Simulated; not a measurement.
# What the image correction does: Te_O in RbIO₃

Te on an O site (Te_O) in RbIO₃ (R3m), in a supercell of 60 atoms. The energies are PBEsol results of an electronic-structure code. The same total energies are turned into formation energies twice: with the image charges screened by the host's static dielectric constant, and with no image correction.

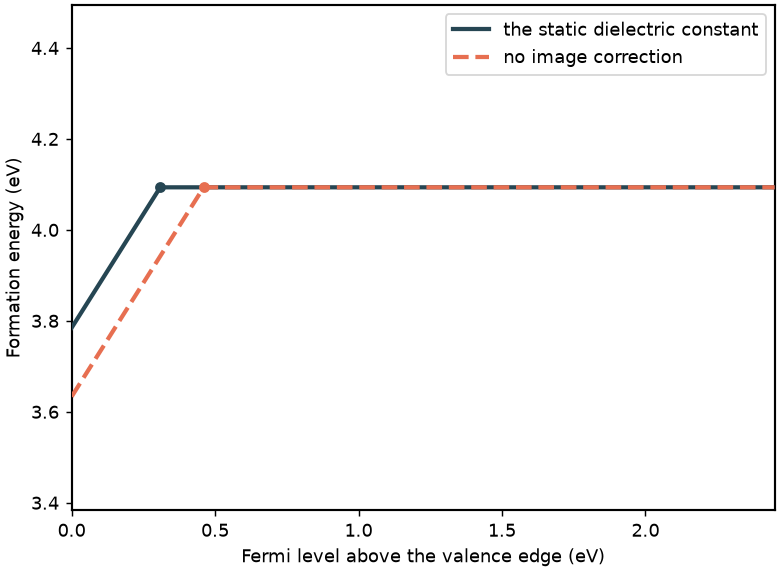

| charge state | static dielectric constant (eV) | no image correction (eV) | difference (eV) |
| --- | --- | --- | --- |
| +1 | 3.78 | 3.63 | −0.15 |
| 0 | 4.09 | 4.09 | 0.00 |
| −1 | 6.76 | 6.60 | −0.15 |

A very large dielectric constant was given, which removes the image correction; the state −1 shifts down by 0.15 eV, while the neutral one stays. ε(+1/0) moves from 0.31 to 0.46 eV above the valence edge. Energies are for the Fermi level at the valence edge, with pure elements as references.

Values given without a source come from calculations.

Measured cost of this study's runs, whether or not they are used above, all on 4 threads of Intel Xeon 6975P-C (Granite Rapids), shared host:

| run | level | formula | atoms | charge | k-mesh | cutoff | runs | wall time |
| --- | --- | --- | --- | --- | --- | --- | --- | --- |
| relaxation of atoms | PBEsol, spin-polarised | Rb12TeI12O35 | 60 | -1 | 1×1×1 | 420 eV | 1 | 3.7 min |
| relaxation of atoms | PBEsol | Rb12TeI12O35 | 60 | 0 | 1×1×1 | 420 eV | 1 | 1.9 min |
| relaxation of atoms | PBEsol, spin-polarised | Rb12TeI12O35 | 60 | +1 | 1×1×1 | 420 eV | 1 | 5.6 min |
| relaxation of atoms | PBEsol | RbIO3 | 30 | 0 | 1×1×2 | 420 eV | 1 | 13 s |
| SCF and bands | PBEsol | RbIO3 | 5 | 0 | 6×6×6 | 420 eV | 2 | 8.3 to 8.8 s each |
| SCF and fields at the nuclei, from a saved state | PBEsol, spin-polarised | Rb12TeI12O35 | 60 | -1 | 2×2×2 | 420 eV | 1 | 2 min |
| SCF, from a saved state | PBEsol | Rb12TeI12O35 | 60 | 0 | 2×2×2 | 420 eV | 3 | 47 to 49 s each |
| SCF and fields at the nuclei, from a saved state | PBEsol, spin-polarised | Rb12TeI12O35 | 60 | +1 | 2×2×2 | 420 eV | 1 | 98 s |
| SCF | PBEsol | RbIO3 | 30 | 0 | 2×2×4 | 420 eV | 1 | 23 s |
| place-levels (post-processing) | PBEsol | Rb12TeI12O35 | 60 | 0 | – | – | 1 | 0.26 s |
| place-levels (post-processing) (altered settings) | PBEsol | Rb12TeI12O35 | 60 | 0 | – | – | 1 | 0.26 s |

Each time is that of one step. Some steps read the files of earlier runs, which need not all be listed here.
